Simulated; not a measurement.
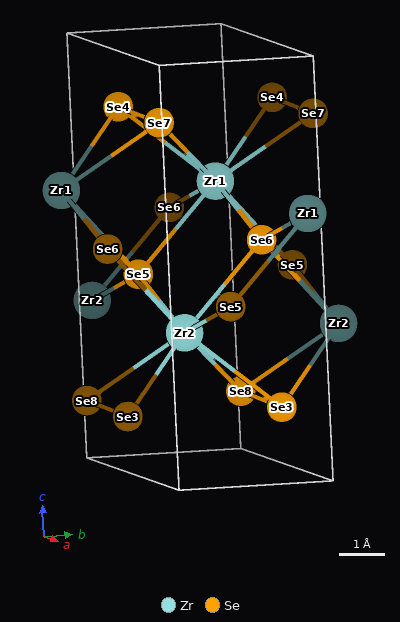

**Figure 1.** The starting structure (ball-and-stick view of the cell of the calculation, seen slightly off an axis; neighbours outside the cell are drawn fainter; atoms are numbered from 1 in the order of the input). An atom can appear more than once, as a periodic image.

**Run report: ZrSe₃, geometry relaxation (part 1 of 2)**

System: ZrSe₃ (8 atoms in the cell).
Method: DFT PBEsol, scalar-relativistic, plane waves, PAW, no spin polarisation.

The structure was made by swapping elements on the sites of another compound; it need not be a known phase. It belongs to a series of runs on one base structure; here: S -> Se on all its sites, cell and atoms relaxed. Figures and captions count atoms from 1; the log counts them from 0 in places.

Input:
```yaml
crystal:
  lattice:
    - [5.353560491, 0.0, 0.0222517378]
    - [0.0, 3.7213479851, 0.0]
    - [-1.1888559974, 0.0, 9.4158517925]
  atoms:
    - { symbol: Zr, position: [0.283530653, 0.75, 0.65650374] }
    - { symbol: Zr, position: [0.716469347, 0.25, 0.34349626] }
    - { symbol: Se, position: [0.8986148262, 0.75, 0.1713114886] }
    - { symbol: Se, position: [0.1013851738, 0.25, 0.8286885114] }
    - { symbol: Se, position: [0.2379275842, 0.25, 0.4449642656] }
    - { symbol: Se, position: [0.7620724158, 0.75, 0.5550357344] }
    - { symbol: Se, position: [0.5440857424, 0.25, 0.8247964194] }
    - { symbol: Se, position: [0.4559142576, 0.75, 0.1752035806] }
basis:
  ecutwfc: 420
kpoints:
  mp_grid: { grid: [8, 10, 4] }
hamiltonian:
  xc: pbesol
scf:
  occupations: { method: gaussian, width: 0.1 }
output:
  forces: true
  stress: true
  eigenvalues: true
relax:
  adjacent_minimum: "off"
  f_tol: 0.01
  max_steps: 60
  cell: { stress_tol: 0.1 }
```

Run as:
```bash
dft run input.yaml --threads 2 --pin off --max-ram 5120MiB --backend cpu --events-out ev --progress --plain --runs-dir out
```

Log:
```
Engine: dft, aarch64-unknown-linux-gnu
Pseudopotentials: kind: paw
Pseudopotential: Zr, paw, valence charge 12, recommended cutoff 420 eV (normal), Zr.paw
Pseudopotential: Se, paw, valence charge 16, recommended cutoff 420 eV (normal), Se.paw
Functional definition: PBEsol
  exchange = pbesol_x
  correlation = pbesol_c
Crystal: 8 atoms, lattice volume = 187.685 Å³
Basis set: ecut = 420 eV, 3647 PW (Γ), exchange–correlation on 72×50×128 points (8 copies of the dense FFT grid, shifted against one another)
Bands: 72, of which v1, the nominal top of the filled ones, is band 60 counted from 1 (59 counted from 0)
Symmetry: 4 space group operations
Space group: P21/m (ITA 11), of the structure as read, at distance tolerance 5.7e-5 Å
k-points: 108 of 320
Non-local potential: Zr, projectors of the file, l = 0: 3, l = 1: 2, l = 2: 2, l = 3: 2
Non-local potential: Se, projectors of the file, l = 0: 2, l = 1: 2, l = 2: 3, l = 3: 1
PAW form: soft (Blöchl's): semilocal exchange-correlation on the pseudo side does not see the compensation charge
PAW frozen core: Zr, regenerated for the run's functional, and the local potential with it (the file was generated under x = pbe(κ = 0.804, μ = 0.2195149727645171), c = pbe(β = 0.06672455060314922))
PAW frozen core: Se, regenerated for the run's functional, and the local potential with it (the file was generated under x = pbe(κ = 0.804, μ = 0.2195149727645171), c = pbe(β = 0.06672455060314922))
PAW one-centre angular grid: Zr, 590 points (default); XC on 64 Gauss nodes
PAW one-centre angular grid: Se, 590 points (default); XC on 64 Gauss nodes
Initial density: superposition of atomic densities (neutral atoms: chi_scale 0, normalization atom), corrected by the library's trained network
Initial wavefunctions: pseudopotential atomic-orbital guess
Functional: x = pbesol(κ = 0.804, μ = 0.12345679012345678), c = pbesol(β = 0.046)
SCF iter   1: F=—  HF=-40811.249658 eV  |F-HF|=—  |Δ(HF+E_count)|=         —  Δρ=4.86e-3  dr2=1.37e-1  ethr=1.77e-3  ⟨swp⟩=5.6  Hψ=28018  notcnv=0  defer=2
preconditioner: auto → Resta (q_TF=auto, 2.532 Å⁻¹)  ε∞=5.4  [insulator: Δε(μ)=0.168 eV  Ē_g=8.588 eV  σ=0.100 eV  W_gap=0.76  n_scr=54 (ndim 8)  ℏωp=18.0 eV  f_vac=0.064  D(μ)=0.29/eV (n_scr^D=0)  ε∞_Penn≈5.4]
SCF iter   2: F=—  HF=-40811.233540 eV  |F-HF|=—  |Δ(HF+E_count)|=   1.61e-2  Δρ=2.29e-3  dr2=6.67e-3  ethr=1.14e-4  ⟨swp⟩=1.4  Hψ=9159  notcnv=0  defer=161
preconditioner: auto → LDOS  [metal: Δε(μ)=0.068 eV  Ē_g=8.635 eV  σ=0.100 eV  W_gap=0.35  n_scr=54 (ndim 8)  ℏωp=18.0 eV  f_vac=0.062  D(μ)=0.71/eV (n_scr^D=2)  β→1.0]
SCF iter   3: F=—  HF=-40811.235642 eV  |F-HF|=—  |Δ(HF+E_count)|=   2.10e-3  Δρ=1.07e-3  dr2=5.17e-3  ethr=5.56e-6  ⟨swp⟩=2.0  Hψ=13748  notcnv=0  defer=161
SCF iter   4: F=—  HF=-40811.234944 eV  |F-HF|=—  |Δ(HF+E_count)|=   6.98e-4  Δρ=3.97e-4  dr2=5.63e-4  ethr=4.31e-6  ⟨swp⟩=2.0  Hψ=10290  notcnv=0  defer=161
SCF iter   5: F=—  HF=-40811.234865 eV  |F-HF|=—  |Δ(HF+E_count)|=   7.92e-5  Δρ=9.54e-5  dr2=1.11e-5  ethr=4.69e-7  ⟨swp⟩=2.0  Hψ=9219  notcnv=0  defer=161
SCF iter   6: F=—  HF=-40811.234901 eV  |F-HF|=—  |Δ(HF+E_count)|=   3.58e-5  Δρ=2.23e-5  dr2=1.04e-6  ethr=9.24e-9  ⟨swp⟩=2.0  Hψ=11452  notcnv=0  defer=205
SCF iter   7: F=-40811.234901 eV  HF=-40811.234901 eV  |F-HF|=1.98e-8  |Δ(HF+E_count)|=   3.24e-7  Δρ=4.46e-6  dr2=1.94e-8  ethr=8.33e-11  ⟨swp⟩=8.6  Hψ=33907  notcnv=0
SCF 1 converged in 7 iterations: F = -40811.234901 eV  dr2 = 1.94e-8
  greatest PAW one-centre occupation: 1.000 electrons in one spin orbital (limit 2), on the Se atom at site 7 (counted from 0), in its partial waves of l = 2
relax step   1: F+E_penalty+E_count = -40811.23490093 eV  Δ(F+E_penalty+E_count) = +0.000e0 eV  max|allowed force component| = 4.275e-2 eV/Å  Δτ_max = 0.0000 Å  P = -0.025 GPa  Ω = 187.685 Å³  (7 SCF iters, dr2 threshold 1.00e-7 eV, accepted)
Crystal: 8 atoms, lattice volume = 186.543 Å³
Basis set: ecut = 420 eV, 3627 PW (Γ), exchange–correlation on 72×50×128 points (8 copies of the dense FFT grid, shifted against one another)
Initial density: handed on by an earlier stage of this run
Initial wavefunctions: those handed on with the density
iter 1 solved again at ethr=6.25e-6 eV; its pass at ethr=3.10e-3 eV (dr2=7.50e-3 eV) is discarded
SCF iter   1: F=—  HF=-40811.237296 eV  |F-HF|=—  |Δ(HF+E_count)|=         —  Δρ=1.58e-3  dr2=7.57e-3  ethr=6.25e-6  ⟨swp⟩=2.0  Hψ=26975  notcnv=0
preconditioner: auto → LDOS  [metal: Δε(μ)=0.010 eV  Ē_g=8.629 eV  σ=0.100 eV  W_gap=0.06  n_scr=50 (ndim 8)  ℏωp=18.0 eV  f_vac=0.052  D(μ)=1.21/eV (n_scr^D=2)  β→1.0]
SCF iter   2: F=—  HF=-40811.241843 eV  |F-HF|=—  |Δ(HF+E_count)|=   4.55e-3  Δρ=2.13e-3  dr2=3.23e-2  ethr=6.25e-6  ⟨swp⟩=2.0  Hψ=15334  notcnv=0  recentre
SCF iter   3: F=—  HF=-40811.235395 eV  |F-HF|=—  |Δ(HF+E_count)|=   6.45e-3  Δρ=5.05e-4  dr2=1.08e-3  ethr=6.25e-6  ⟨swp⟩=3.0  Hψ=15239  notcnv=0
SCF iter   4: F=—  HF=-40811.235199 eV  |F-HF|=—  |Δ(HF+E_count)|=   1.97e-4  Δρ=1.17e-4  dr2=2.89e-5  ethr=8.96e-7  ⟨swp⟩=2.0  Hψ=9504  notcnv=0
SCF iter   5: F=—  HF=-40811.235222 eV  |F-HF|=—  |Δ(HF+E_count)|=   2.30e-5  Δρ=2.55e-5  dr2=9.77e-7  ethr=2.40e-8  ⟨swp⟩=2.0  Hψ=9496  notcnv=0
SCF iter   6: F=—  HF=-40811.235222 eV  |F-HF|=—  |Δ(HF+E_count)|=   3.11e-7  Δρ=8.51e-6  dr2=3.51e-7  ethr=9.52e-11  ⟨swp⟩=6.0  Hψ=32559  notcnv=0
SCF iter   7: F=-40811.235222 eV  HF=-40811.235222 eV  |F-HF|=1.00e-9  |Δ(HF+E_count)|=   8.51e-8  Δρ=2.38e-6  dr2=7.11e-9  ethr=9.52e-11  ⟨swp⟩=2.8  Hψ=26285  notcnv=0
SCF 2 converged in 7 iterations: F = -40811.235222 eV  dr2 = 7.11e-9
relax step   2: F+E_penalty+E_count = -40811.23522193 eV  Δ(F+E_penalty+E_count) = -3.210e-4 eV  max|allowed force component| = 5.731e-2 eV/Å  Δτ_max = 0.0171 Å  P = +0.039 GPa  Ω = 186.543 Å³  energy of the carried Pulay correction = +1.386e-4 eV  (7 SCF iters, dr2 threshold 1.14e-7 eV, accepted)
Crystal: 8 atoms, lattice volume = 186.533 Å³
Basis set: ecut = 420 eV, 3631 PW (Γ), exchange–correlation on 72×50×128 points (8 copies of the dense FFT grid, shifted against one another)
iter 1 solved again at ethr=1.51e-6 eV; its pass at ethr=3.10e-3 eV (dr2=1.82e-3 eV) is discarded
SCF iter   1: F=—  HF=-40811.235991 eV  |F-HF|=—  |Δ(HF+E_count)|=         —  Δρ=7.00e-4  dr2=1.82e-3  ethr=1.51e-6  ⟨swp⟩=2.0  Hψ=26101  notcnv=0
preconditioner: auto → LDOS  [metal: Δε(μ)=0.008 eV  Ē_g=8.628 eV  σ=0.100 eV  W_gap=0.04  n_scr=50 (ndim 8)  ℏωp=18.0 eV  f_vac=0.056  D(μ)=1.36/eV (n_scr^D=2)  β→1.0]
SCF iter   2: F=—  HF=-40811.236251 eV  |F-HF|=—  |Δ(HF+E_count)|=   2.59e-4  Δρ=5.82e-4  dr2=3.10e-3  ethr=1.51e-6  ⟨swp⟩=2.0  Hψ=14074  notcnv=0
SCF iter   3: F=—  HF=-40811.235667 eV  |F-HF|=—  |Δ(HF+E_count)|=   5.84e-4  Δρ=1.36e-4  dr2=6.32e-5  ethr=1.51e-6  ⟨swp⟩=2.0  Hψ=9512  notcnv=0
SCF iter   4: F=—  HF=-40811.235681 eV  |F-HF|=—  |Δ(HF+E_count)|=   1.41e-5  Δρ=6.91e-5  dr2=1.53e-5  ethr=5.27e-8  ⟨swp⟩=2.0  Hψ=10374  notcnv=0
SCF iter   5: F=—  HF=-40811.235679 eV  |F-HF|=—  |Δ(HF+E_count)|=   2.06e-6  Δρ=2.79e-5  dr2=2.30e-6  ethr=1.28e-8  ⟨swp⟩=1.4  Hψ=7850  notcnv=0
SCF iter   6: F=-40811.235678 eV  HF=-40811.235678 eV  |F-HF|=1.03e-7  |Δ(HF+E_count)|=   2.40e-7  Δρ=6.92e-6  dr2=1.47e-7  ethr=1.71e-10  ⟨swp⟩=3.0  Hψ=29280  notcnv=0
SCF 3 converged in 6 iterations: F = -40811.235678 eV  dr2 = 1.47e-7
relax step   3: F+E_penalty+E_count = -40811.23567825 eV  Δ(F+E_penalty+E_count) = -4.563e-4 eV  max|allowed force component| = 6.324e-2 eV/Å  Δτ_max = 0.0125 Å  P = -0.052 GPa  Ω = 186.533 Å³  energy of the carried Pulay correction = +1.398e-4 eV  (6 SCF iters, dr2 threshold 2.05e-7 eV, accepted)
Crystal: 8 atoms, lattice volume = 186.688 Å³
Basis set: ecut = 420 eV, 3635 PW (Γ), exchange–correlation on 72×50×128 points (8 copies of the dense FFT grid, shifted against one another)
iter 1 solved again at ethr=6.13e-8 eV; its pass at ethr=3.10e-3 eV (dr2=7.36e-5 eV) is discarded
SCF iter   1: F=—  HF=-40811.236156 eV  |F-HF|=—  |Δ(HF+E_count)|=         —  Δρ=2.21e-4  dr2=7.44e-5  ethr=6.13e-8  ⟨swp⟩=2.9  Hψ=31476  notcnv=0
preconditioner: auto → LDOS  [metal: Δε(μ)=0.009 eV  Ē_g=8.632 eV  σ=0.100 eV  W_gap=0.05  n_scr=50 (ndim 8)  ℏωp=18.0 eV  f_vac=0.056  D(μ)=1.22/eV (n_scr^D=2)  β→1.0]
SCF iter   2: F=—  HF=-40811.236198 eV  |F-HF|=—  |Δ(HF+E_count)|=   4.16e-5  Δρ=1.55e-4  dr2=1.56e-4  ethr=6.13e-8  ⟨swp⟩=2.0  Hψ=14054  notcnv=0
SCF iter   3: F=—  HF=-40811.236175 eV  |F-HF|=—  |Δ(HF+E_count)|=   2.29e-5  Δρ=8.16e-5  dr2=5.28e-5  ethr=6.13e-8  ⟨swp⟩=2.0  Hψ=10707  notcnv=0
SCF iter   4: F=—  HF=-40811.236167 eV  |F-HF|=—  |Δ(HF+E_count)|=   8.22e-6  Δρ=1.70e-5  dr2=1.57e-6  ethr=4.40e-8  ⟨swp⟩=2.0  Hψ=9323  notcnv=0
SCF iter   5: F=-40811.236166 eV  HF=-40811.236166 eV  |F-HF|=5.18e-8  |Δ(HF+E_count)|=   4.23e-7  Δρ=3.91e-6  dr2=6.58e-8  ethr=2.08e-10  ⟨swp⟩=3.0  Hψ=27606  notcnv=0
SCF 4 converged in 5 iterations: F = -40811.236166 eV  dr2 = 6.58e-8
relax step   4: F+E_penalty+E_count = -40811.23616610 eV  Δ(F+E_penalty+E_count) = -4.879e-4 eV  max|allowed force component| = 8.971e-3 eV/Å  Δτ_max = 0.0045 Å  P = +0.006 GPa  Ω = 186.688 Å³  energy of the carried Pulay correction = +1.210e-4 eV  (5 SCF iters, dr2 threshold 2.50e-7 eV, accepted)
Initial wavefunctions: pseudopotential atomic-orbital guess (no wavefunctions were taken with the density)
iter 1 solved again at ethr=2.54e-8 eV; its pass at ethr=3.10e-3 eV (dr2=3.04e-5 eV) is discarded
SCF iter   1: F=—  HF=-40811.236019 eV  |F-HF|=—  |Δ(HF+E_count)|=         —  Δρ=5.71e-6  dr2=7.18e-8  ethr=2.54e-8  ⟨swp⟩=3.1  Hψ=50460  notcnv=0
preconditioner: auto → LDOS  [metal: Δε(μ)=0.009 eV  Ē_g=8.632 eV  σ=0.100 eV  W_gap=0.05  n_scr=50 (ndim 8)  ℏωp=18.0 eV  f_vac=0.056  D(μ)=1.23/eV (n_scr^D=2)  β→1.0]
SCF iter   2: F=—  HF=-40811.236044 eV  |F-HF|=—  |Δ(HF+E_count)|=   2.47e-5  Δρ=5.62e-6  dr2=2.56e-7  ethr=5.99e-11  ⟨swp⟩=2.0  Hψ=14285  notcnv=0
SCF iter   3: F=—  HF=-40811.236044 eV  |F-HF|=—  |Δ(HF+E_count)|=   4.62e-8  Δρ=3.08e-6  dr2=6.43e-8  ethr=5.99e-11  ⟨swp⟩=2.0  Hψ=14055  notcnv=0
SCF iter   4: F=—  HF=-40811.236044 eV  |F-HF|=—  |Δ(HF+E_count)|=   1.10e-8  Δρ=4.54e-7  dr2=8.12e-10  ethr=5.36e-11  ⟨swp⟩=2.0  Hψ=9270  notcnv=0
SCF iter   5: F=-40811.236044 eV  HF=-40811.236044 eV  |F-HF|=7.28e-11  |Δ(HF+E_count)|=  7.28e-11  Δρ=1.57e-7  dr2=9.86e-11  ethr=1.00e-12  ⟨swp⟩=4.3  Hψ=27757  notcnv=0
SCF 5 converged in 5 iterations: F = -40811.236044 eV  dr2 = 9.86e-11
relax step   5: F+E_penalty+E_count = -40811.23604392 eV  Δ(F+E_penalty+E_count) = +1.222e-4 eV  max|allowed force component| = 8.807e-3 eV/Å  Δτ_max = 0.0000 Å  P = +0.006 GPa  Ω = 186.688 Å³  stress off target by 2.48e-2 GPa  SCF on the basis re-selected at this cell (its energy is not comparable with the rows above)  (5 SCF iters)
```

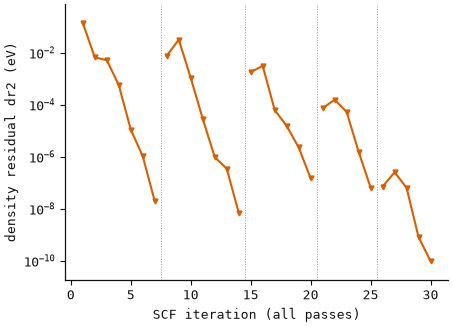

**Figure 2.** Convergence of the self-consistent field: density residual dr2 against the SCF iteration. The dotted lines part the SCF passes of the relaxation: geometry steps, rejected trials and re-solves on a re-selected basis. The 5 passes take 5 to 7 iterations each, 30 in all.

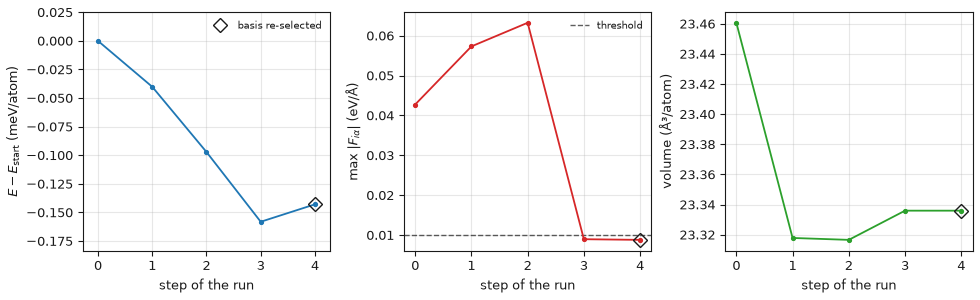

**Figure 3.** Progress of the relaxation, step by step (the first geometry is step 0 here and step 1 in the log). Over 3 geometry steps the energy falls by 0.2 meV per atom. The largest force component goes from 0.043 to 0.0088 eV/Å. Pressure: −0.02 GPa at the start and 0.01 GPa at the end. The largest moves relative to the cell, 0.013 Å, are those of Se7 and Se8. Largest moves by element: Se 0.013 Å, Zr 0.010 Å. A last SCF at the same geometry on a re-selected plane-wave basis shifts the energy by +0.0 meV per atom. (Atoms are counted from 1 in the order of the input.)

```
basis re-selected at this cell: Δ(F+E_penalty+E_count) = +1.222e-4 eV, ΔP = -0.000 GPa vs the last step (what re-selecting the basis moved, of the pressure what is left beyond the Pulay correction that the steps carried, after the strain that the cell walked since its last selection, with what the two solves' SCF thresholds leave and, on support functions, any second-order correction that the steps lacked; it is no measure of the basis error at this ecutwfc). This SCF's stress stands 2.48e-2 GPa from its target on what of the cell is left free (relax.cell.stress_tol is 1.00e-1 GPa) and its largest allowed force component is 8.81e-3 eV/Å (relax.f_tol is 1.00e-2 eV/Å): within both
SCF converged after 5 iterations
Free energy (F): -40811.236044 eV
Harris-Foulkes:  -40811.236044 eV  (|F-HF|=7.28e-11)
Internal energy: -40811.229902 eV  (E = F + TS)
E sigma→0 (E₀):  -40811.232973 eV
Entropy (-TS):   -0.006142 eV (-0.768 meV/atom)
Fermi energy:    9.812111 eV
```

The PBEsol cell relaxation behind this (8 atoms in its input) took 3 min of wall time on 2 threads of Arm Neoverse V2, with a peak memory of 1.2 GiB. The host was shared, and the program was a development build.
